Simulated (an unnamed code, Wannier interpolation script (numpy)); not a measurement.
## Strain and the Hall conductivities of TiOs

How sensitive is the Hall response of TiOs to the lattice?

Method: PBE, plane waves, spinors with spin–orbit coupling; Wannier interpolation on the unnamed code's states.

## Step 1: Set-up

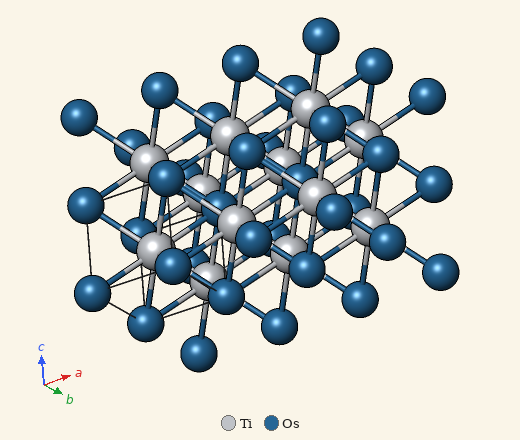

The starting structure, seen from a free direction (titanium light grey, osmium blue). 3×2×2 cells are drawn. Some periodic images of atoms are drawn too.

The cell is taken from the Crystallography Open Database. 

## Step 2: Self-consistent run, the unnamed code

Without spin–orbit coupling the spin Hall conductivity of a non-magnetic crystal vanishes, so the run uses two-component states. It also sets the energy scale for the windows of the Wannier step. A path through the zone is solved too, as a test for the model.

input.yaml

```yaml
crystal:
  lattice:
    - [3.08, 0.0, 0.0]
    - [0.0, 3.08, 0.0]
    - [0.0, 0.0, 3.08]
  atoms:
    - { symbol: Ti, position: [0.5, 0.5, 0.5] }
    - { symbol: Os, position: [0.0, 0.0, 0.0] }
kpoints:
  mp_grid: { grid: [7, 7, 7] }
  band_path:
    path:
      - [0.0, 0.0, 0.0]
      - [0.0, 0.5, 0.0]
      - [0.5, 0.5, 0.0]
      - [0.0, 0.0, 0.0]
      - [0.5, 0.5, 0.5]
      - [0.0, 0.5, 0.0]
    npoints: 15
scf:
  occupations: { method: fermi_dirac, width: 0.05 }
  n_extra_bands: 26
  max_iter: 120
hamiltonian:
  xc: pbe
magnetization:
  noncollinear: true
  spin_orbit: true
output:
  write_bands: true
  eigenvalues: true
checkpoint:
  write: ck
```

Started as:

```console
dft run input.yaml --threads 4 --pin off --max-ram 9216MiB --backend cpu --events-out ev --progress --plain --runs-dir out
```

Numbers of over 12 decimals in the logs are rounded to 6 here.

Log:

```text
scf.n_extra_bands = 26 over 28 filled bands (N_el = 28.0): the run solves 54 bands
Engine: dft, x86_64-unknown-linux-gnu
Pseudopotentials: kind: paw_fr
Pseudopotential: Ti, paw_fr, valence charge 12, recommended cutoff 420 eV (normal), Ti.paw#standard-fr
Pseudopotential: Os, paw_fr, valence charge 16, recommended cutoff 420 eV (normal), Os.paw#standard-fr
Functional definition: PBE
[...]
k-point 0: bands = [... 24 lower, 18.8700, 18.8700, 19.3502, 19.3502, 22.2396, 22.2396, 22.2396, 22.2396, ... 22 higher]
  k-point 1: bands = [... 24 lower, 18.9200, 18.9200, 19.3897, 19.3897, 21.8074, 21.8074, 22.3723, 22.3723, ... 22 higher]
  k-point 2: bands = [... 24 lower, 18.9062, 18.9062, 19.7152, 19.7152, 20.7635, 20.7635, 21.7472, 21.7472, ... 22 higher]
  k-point 19: bands = [... 24 lower, 18.7637, 18.7637, 18.8832, 18.8832, 21.7943, 21.7943, 21.8573, 21.8573, ... 22 higher]
[key lines of the parts left out:]
SCF converged after 11 iterations
Magnetization: |M| = 0.0000 μB,  M = (+0.0000, +0.0000, +0.0000) μB
Free energy (F): -13914.948909 eV
Fermi energy:    20.433822 eV
```

It took 3.9 s on 4 threads of Intel Xeon 6975P-C (Granite Rapids), shared host; peak memory 0.55 GiB.

This step gave:

```
Fermi energy : 20.43 eV
```

The run, held to time reversal, converged; its Fermi energy lies at 20.43 eV on this program's zero.

## Step 3: The Wannier set

Hall sums need up to millions of k-points, far too many to solve directly. Wannier functions carry the Hamiltonian from a coarse mesh to any point. States in the frozen window are kept exactly on the mesh, and the wide outer window gives the s and p orbitals states to project on.

Trial orbitals: Ti 4s, Ti 4p, Ti 3d, Os 6s, Os 6p and Os 5d (36 spinor functions). The windows are counted from the Fermi energy of the run before: outer to 41.6 eV above it, frozen to 3.0 eV.

input.yaml, the sections that differ from step 2:

```yaml
kpoints:
  mp_grid: { grid: [7, 7, 7] }
checkpoint:
  read: ck
output:
  wannier:
    kmesh: [5, 5, 5]
    projections:
      - { species: Ti, l: s, shell: 4 }
      - { species: Ti, l: p, shell: 4 }
      - { species: Ti, l: d, shell: 3 }
      - { species: Os, l: s, shell: 6 }
      - { species: Os, l: p, shell: 6 }
      - { species: Os, l: d, shell: 5 }
    seedname: w
    disentanglement:
      window: [11.69, 62.06]
      frozen_window: [11.69, 23.43]
      conv_tol: 1.0e-07
      mix: 0.5
    minimise: true
    conv_tol: 1.0e-05
    max_iter: 1500
    write_tb: true
# crystal, scf, hamiltonian, magnetization: as in step 2
```

Log:

```text
Ti: the file doesn't list 4p, so it is added from the neutral free atom; the dataset's partial waves leave at most 2.0e-3 of an orbital's norm unspanned inside its sphere
Os: the file doesn't list 6p, so it is added from the neutral free atom; the dataset's partial waves leave at most 5.1e-3 of an orbital's norm unspanned inside its sphere
[...]
Crystal: 2 atoms, lattice volume = 29.218 Å³
[...]
k-point 2: bands = [... 24 lower, 18.9062, 18.9062, 19.7152, 19.7152, 20.7635, 20.7635, 21.7472, 21.7472, ... 22 higher]
  k-point 19: bands = [... 24 lower, 18.7637, 18.7637, 18.8832, 18.8832, 21.7943, 21.7943, 21.8573, 21.8573, ... 22 higher]
Wannier search: line search 1 of at most 1500: gauge-dependent spread (as the search counts it) 18.5786757 Å², largest recent change 7.8e0 Å² and fall left 4.9e-2 Å² against conv_tol 1.0e-5 Å², 0 stops escaped
[key lines of the parts left out:]
SCF converged after 2 iterations
Magnetization: |M| = 0.0000 μB,  M = (+0.0000, +0.0000, +0.0000) μB
Free energy (F): -13914.948909 eV
Fermi energy:    20.433816 eV
```

It took 14 s on 4 threads; peak memory 1 GiB.

Read from the output:

| Item | Value |
| --- | --- |
| gauge-invariant spread | 29.58 Å² |
| total spread | 35.67 Å² |
| line searches of the spread | 30 |
| subspace iterations | 137 |
| mean miss of frozen states between mesh points | 0.002184 eV |

The run warns that some states missed the solver's threshold; the test on the path below shows whether that reached the model.

## Step 4: Sums over the zone

The spin Berry curvature peaks sharply where spin–orbit coupling splits states near the Fermi energy, so the sum is repeated on finer meshes, and a temperature smooths the occupation step.

A script picks the subspace from the projections, lowers the spread by a short descent, and takes spin and orbital operators from the orthonormalised projections. Pairs of states closer than 0.02 eV are damped in the spin and orbital sums (the key broadening serves the optics alone). Meshes are rounded to multiples of the Wannier mesh, and the results are averaged over the point group, which imposes its zeros and equalities. The tops of the windows are set anew from the energies on the Wannier mesh. The key l_leaves_out drops the listed p shells from the orbital operator. 

berry.in

```
seed = w
model = projections
fermi_energy = 20.43382
temperature = 300
threads = 4
electrons = 12
meshes = 25 25 25  55 55 55  80 80 80
reduce_mesh = true
outer_window = 11.69 62.03
frozen_window = 11.69 23.43
subspace_iterations = 15
spread_steps = 150
start = atomic
l_leaves_out = 2 5  # p shells of the metals
broadening = 0.1
bands_file = bands.tsv
path = 0 0 0  0 0.5 0  0.5 0.5 0  0 0 0  0.5 0.5 0.5  0 0.5 0
check_window = 1.5
```

Started as:

```console
python berry.py berry.in
```

Log:

```text
Wannier interpolation of Berry-phase quantities

 bands 86, functions 36, k-points 125 (5 5 5), neighbours 6
 states in the outer window: 64 to 68; frozen: 16 to 22
 subspace: Omega_I = 29.6389 A^2 after 15 iterations; least singular value of the projections 5.26e-02; spread descent 50 steps; share on the trial orbitals 0.9878
 total spread 48.0876 A^2
   n      centre (A)                     spread (A^2)
   1    1.5400    1.5400    1.5400     1.6565
   2    1.5400    1.5400    1.5400     1.6565
   3    1.5400    1.5400    1.5400     2.0329
   4    1.5400    1.5400    1.5400     2.0329
   5    1.5400    1.5400    1.5400     2.0329
   6    1.5400    1.5400    1.5400     2.0329
[...]
sums are averaged over 96 operations of the point group (48 with time reversal)
 Fermi level of the model for 12 electrons at 300 K: 20.4150 eV (-19 meV from the typed one)

 bands on the path within 1.5 eV of the Fermi level: miss against the run's own, r.m.s. 26.9 meV, largest 112 meV (782 levels)
 model ready after 13 s

 anomalous Hall conductivity at the Fermi level (S/cm)
   mesh            T = 0: yz          zx          xy    |  T: yz          zx          xy       seconds   points summed
   25   25   25          0.0         0.0         0.0  |         0.0         0.0         0.0      10.0     15625
   55   55   55          0.0         0.0         0.0  |         0.0         0.0         0.0       4.7      7000
   80   80   80          0.0         0.0         0.0  |         0.0         0.0         0.0      14.0     20625
 mesh 25 25 25: spin Hall z:xy x:yz y:zx     -37.8     -37.8     -37.8; orbital    3527.6    3527.6    3527.6; Nernst   0.000   0.000   0.000
 mesh 55 55 55: spin Hall z:xy x:yz y:zx     -38.2     -38.2     -38.2; orbital    3528.1    3528.1    3528.1; Nernst   0.000   0.000   0.000
 mesh 80 80 80: spin Hall z:xy x:yz y:zx     -38.5     -38.5     -38.5; orbital    3528.3    3528.3    3528.3; Nernst   0.000   0.000   0.000
 largest part removed by the averaging on the shifted mesh 25 25 25 (noise of model and mesh): ahc 0, shc 1, ohc 7

 at the Fermi level, T = 300 K: states below 12.000, density of states 0.388 /eV a cell
[...]
plasma energies xx yy zz (eV):    4.348    4.348    4.348
[...]
spin Hall conductivity ((hbar/e) S/cm); rows current, columns field
   x         0.0        0.0        0.0
             0.0        0.0      -38.5
             0.0       38.5        0.0
   y         0.0        0.0       38.5
             0.0        0.0        0.0
           -38.5        0.0        0.0
   z         0.0      -38.5        0.0
            38.5        0.0        0.0
             0.0        0.0        0.0
 orbital (atom-centred) Hall conductivity ((hbar/e) S/cm); rows current, columns field
   x         0.0        0.0        0.0
             0.0        0.0     3528.3
             0.0    -3528.3        0.0
   y         0.0        0.0    -3528.3
             0.0        0.0        0.0
          3528.3        0.0        0.0
   z         0.0     3528.3        0.0
         -3528.3        0.0        0.0
             0.0        0.0        0.0
[...]
done after 42 s
```

Wall time 42 s (4 threads); peak memory 0.57 GiB; 2.2 min of CPU time.

The model follows the run's bands within 1.5 eV of the Fermi energy to 27 meV r.m.s. and 112 meV at worst, inside the 50 and 400 meV that were set as limits.

On the meshes from coarse to fine the spin Hall component z:xy at 300 K reads -38, -38 and -38 (hbar/e) S/cm. The last step changes it by under 1 %, so at the Fermi energy the sum has settled for this model.

T = 300 K, mesh [80, 80, 80]. Table of spin Hall conductivity, z:xy = x:yz = y:zx by shift of the Fermi energy, zero at the neutral filling:

```tsv
shift of the Fermi energy (eV)	spin Hall conductivity, z:xy = x:yz = y:zx ((hbar/e) S/cm)
-1.50	702
-1.25	116
-1.00	-6.5
-0.75	23.4
-0.50	98
-0.25	8.3
0.00	-38.5
0.25	-48.9
0.50	-6
0.75	68.5
1.00	264
1.25	312
1.50	171
```

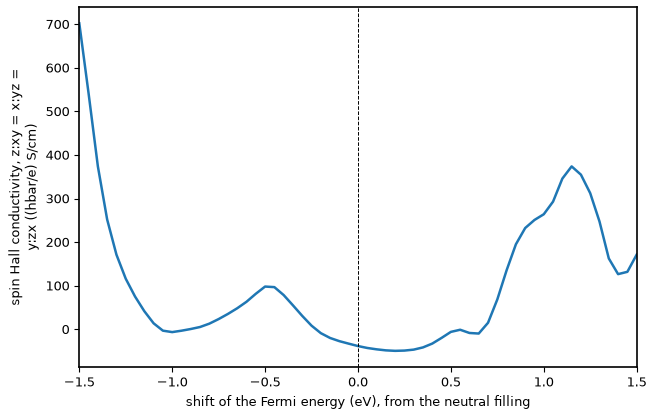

Spin Hall conductivity, z:xy = x:yz = y:zx, plotted against shift of the Fermi energy.

## Step 5: Self-consistent run, the unnamed code

The cell is changed (volume strain +0.030, counted from the unstrained cell), and the chain is run anew.

The cell differs from the one that the last finished run ended in (a 3.080 → 3.110 Å, b 3.080 → 3.110 Å, c 3.080 → 3.110 Å).

input.yaml, the sections that differ from step 3:

```yaml
crystal:
  lattice:
    - [3.11049703, 0.0, 0.0]
    - [0.0, 3.11049703, 0.0]
    - [0.0, 0.0, 3.11049703]
  atoms:
    - { symbol: Ti, position: [0.5, 0.5, 0.5] }
    - { symbol: Os, position: [0.0, 0.0, 0.0] }
kpoints:
  mp_grid: { grid: [7, 7, 7] }
  band_path:
    path:
      - [0.0, 0.0, 0.0]
      - [0.0, 0.5, 0.0]
      - [0.5, 0.5, 0.0]
      - [0.0, 0.0, 0.0]
      - [0.5, 0.5, 0.5]
      - [0.0, 0.5, 0.0]
    npoints: 15
output:
  write_bands: true
  eigenvalues: true
checkpoint:
  write: ck
# scf, hamiltonian, magnetization: as in step 3
```

Started as:

```console
dft run input.yaml --threads 4 --pin off --max-ram 9216MiB --backend cpu --events-out ev --progress --plain --runs-dir out
```

Log:

```text
[...]
Crystal: 2 atoms, lattice volume = 30.095 Å³
Basis set: ecut = 420 eV, 619 PW (Γ)
Bands: 54, of which v1, the nominal top of the filled ones, is band 28 counted from 1 (27 counted from 0)
Symmetry: 48 space group operations + 48 with time reversal
[...]
k-points: 20 of 343
Projection manifold: j_resolved (fully-relativistic pseudo-atomic orbitals)
[...]
k-point 0: bands = [... 24 lower, 18.2215, 18.2215, 18.7004, 18.7004, 21.4808, 21.4808, 21.4808, 21.4808, ... 22 higher]
  k-point 1: bands = [... 24 lower, 18.2704, 18.2704, 18.7376, 18.7376, 21.0737, 21.0737, 21.6044, 21.6044, ... 22 higher]
  k-point 2: bands = [... 24 lower, 18.2601, 18.2601, 19.0456, 19.0456, 20.0848, 20.0848, 21.0035, 21.0035, ... 22 higher]
  k-point 19: bands = [... 24 lower, 18.1076, 18.1076, 18.2314, 18.2314, 21.0252, 21.0252, 21.0866, 21.0866, ... 22 higher]
[key lines of the parts left out:]
SCF converged after 10 iterations
Magnetization: |M| = 0.0000 μB,  M = (+0.0000, +0.0000, +0.0000) μB
Free energy (F): -13914.950964 eV
Fermi energy:    19.724706 eV
```

It took 3 s on 4 threads; peak memory 0.55 GiB.

Read from the output:

- Fermi energy: 19.72 eV

The run, held to time reversal, converged; its Fermi energy lies at 19.72 eV on this program's zero.

## Step 6: Overlaps and projections

The Wannier step is made anew for this run.

Trial orbitals: Ti 4s, Ti 4p, Ti 3d, Os 6s, Os 6p and Os 5d (36 spinor functions). The windows are counted from the Fermi energy of the run before: outer to 40.8 eV above it, frozen to 3.0 eV.

input.yaml, the sections that differ from step 5:

```yaml
kpoints:
  mp_grid: { grid: [7, 7, 7] }
checkpoint:
  read: ck
output:
  wannier:
    kmesh: [5, 5, 5]
    projections:
      - { species: Ti, l: s, shell: 4 }
      - { species: Ti, l: p, shell: 4 }
      - { species: Ti, l: d, shell: 3 }
      - { species: Os, l: s, shell: 6 }
      - { species: Os, l: p, shell: 6 }
      - { species: Os, l: d, shell: 5 }
    seedname: w
    disentanglement:
      window: [11.14, 60.54]
      frozen_window: [11.14, 22.72]
      conv_tol: 1.0e-07
      mix: 1.0
    minimise: true
    conv_tol: 1.0e-05
    max_iter: 1500
    write_tb: true
# crystal, scf, hamiltonian, magnetization: as in step 5
```

Log:

```text
[...]
Crystal: 2 atoms, lattice volume = 30.095 Å³
Basis set: ecut = 420 eV, 619 PW (Γ)
Bands: 54, of which v1, the nominal top of the filled ones, is band 28 counted from 1 (27 counted from 0)
Symmetry: 48 space group operations + 48 with time reversal
[...]
k-points: 20 of 343
Projection manifold: j_resolved (fully-relativistic pseudo-atomic orbitals)
[...]
k-point 1: bands = [... 24 lower, 18.2704, 18.2704, 18.7376, 18.7376, 21.0737, 21.0737, 21.6045, 21.6045, ... 22 higher]
  k-point 2: bands = [... 24 lower, 18.2601, 18.2601, 19.0456, 19.0456, 20.0848, 20.0848, 21.0036, 21.0036, ... 22 higher]
  k-point 19: bands = [... 24 lower, 18.1076, 18.1076, 18.2315, 18.2315, 21.0252, 21.0252, 21.0866, 21.0866, ... 22 higher]
[...]
[key lines of the parts left out:]
SCF converged after 3 iterations
Magnetization: |M| = 0.0000 μB,  M = (+0.0000, +0.0000, +0.0000) μB
Free energy (F): -13914.950964 eV
Fermi energy:    19.724708 eV
```

Elapsed: 10 s, on 4 threads; peak memory 0.76 GiB; 27 s of CPU time.

This step gave:

```
gauge-invariant spread                         : 29.89 Å²
total spread                                   : 36.10 Å²
line searches of the spread                    : 30
subspace iterations                            : 75
mean miss of frozen states between mesh points : 0.001990 eV
```

The run warns that some states missed the solver's threshold; the test on the path below shows whether that reached the model.

## Step 7: Berry-phase sums

The script again builds its own model from the overlaps and sums it.

berry.in, as its differences from that of step 4:

```diff
@@ -2,3 +2,3 @@
 model = projections
-fermi_energy = 20.43382
+fermi_energy = 19.72471
 temperature = 300
@@ -8,4 +8,4 @@
 reduce_mesh = true
-outer_window = 11.69 62.03
-frozen_window = 11.69 23.43
+outer_window = 11.14 59.72
+frozen_window = 11.14 22.72
 subspace_iterations = 15
```

Started as:

```console
python berry.py berry.in
```

Log:

```text
Wannier interpolation of Berry-phase quantities

 bands 84, functions 36, k-points 125 (5 5 5), neighbours 6
 states in the outer window: 64 to 66; frozen: 16 to 22
 subspace: Omega_I = 30.1821 A^2 after 15 iterations; least singular value of the projections 5.55e-02; spread descent 149 steps; share on the trial orbitals 0.9883
 total spread 36.6790 A^2
   n      centre (A)                     spread (A^2)
   1    1.5557    0.8112    1.5553     1.1434
   2    1.5547    2.2993    1.5552     1.1434
   3    1.5552    1.5552    0.8113     1.1432
   4    1.5553    1.5553    2.2992     1.1432
   5    0.8112    1.5548    1.5553     1.1433
   6    2.2993    1.5558    1.5552     1.1432
[...]
sums are averaged over 96 operations of the point group (48 with time reversal)
 Fermi level of the model for 12 electrons at 300 K: 19.6858 eV (-39 meV from the typed one)

 bands on the path within 1.5 eV of the Fermi level: miss against the run's own, r.m.s. 14.1 meV, largest 129 meV (919 levels)
 model ready after 24 s

 anomalous Hall conductivity at the Fermi level (S/cm)
   mesh            T = 0: yz          zx          xy    |  T: yz          zx          xy       seconds   points summed
   25   25   25          0.0         0.0         0.0  |         0.0         0.0         0.0      11.4     15625
   55   55   55          0.0         0.0         0.0  |         0.0         0.0         0.0       5.4      7000
   80   80   80          0.0         0.0         0.0  |         0.0         0.0         0.0      13.2     20625
 mesh 25 25 25: spin Hall z:xy x:yz y:zx     -32.8     -32.8     -32.8; orbital    3413.8    3413.8    3413.8; Nernst   0.000   0.000   0.000
 mesh 55 55 55: spin Hall z:xy x:yz y:zx     -33.1     -33.1     -33.1; orbital    3417.7    3417.7    3417.7; Nernst   0.000   0.000   0.000
 mesh 80 80 80: spin Hall z:xy x:yz y:zx     -32.8     -32.8     -32.8; orbital    3417.7    3417.7    3417.7; Nernst   0.000   0.000   0.000
 largest part removed by the averaging on the shifted mesh 25 25 25 (noise of model and mesh): ahc 1, shc 2, ohc 7

 at the Fermi level, T = 300 K: states below 12.000, density of states 0.382 /eV a cell
[...]
plasma energies xx yy zz (eV):    3.947    3.947    3.947
[...]
spin Hall conductivity ((hbar/e) S/cm); rows current, columns field
   x         0.0        0.0        0.0
             0.0        0.0      -32.8
             0.0       32.8        0.0
   y         0.0        0.0       32.8
             0.0        0.0        0.0
           -32.8        0.0        0.0
   z         0.0      -32.8        0.0
            32.8        0.0        0.0
             0.0        0.0        0.0
 orbital (atom-centred) Hall conductivity ((hbar/e) S/cm); rows current, columns field
   x         0.0        0.0        0.0
             0.0        0.0     3417.7
             0.0    -3417.7        0.0
   y         0.0        0.0    -3417.7
             0.0        0.0        0.0
          3417.7        0.0        0.0
   z         0.0     3417.7        0.0
         -3417.7        0.0        0.0
             0.0        0.0        0.0
[...]
done after 54 s
```

Elapsed: 54 s, on 4 threads; peak memory 0.6 GiB; 2.5 min of CPU time.

Counting electrons on the dense mesh moves the Fermi energy by -39 meV from the typed one; the mesh and smearing of the self-consistent run and the miss of the model all enter. All sums of the script use the moved value.

The model follows the run's bands within 1.5 eV of the Fermi energy to 14 meV r.m.s. and 129 meV at worst, inside the 50 and 400 meV that were set as limits.

On the meshes from coarse to fine the spin Hall component z:xy at 300 K reads -33, -33 and -33 (hbar/e) S/cm. The last step changes it by under 1 %, so at the Fermi energy the sum has settled for this model.

(Part 1 of 2 ends here.)

[Logs and program files are shortened in this print: banners, set-up blocks, solver, clock and traceback lines can be left out without a mark of their own.]

[Logs are printed without paths, hosts, clocks, repeated set-up lines and the standing remarks that a program may print on its own settings, such as how far it seeks lower states.]

[Hosts, paths, dates, database ids (printed as entryN), source tags and the programs' standing remarks are cut or masked in the printed files.]

[Where a cell is said to come from a database of computed structures, the database is the Materials Project.]

[Lattice constants of own cells that a recipe calls measured were typed without a cited source.]
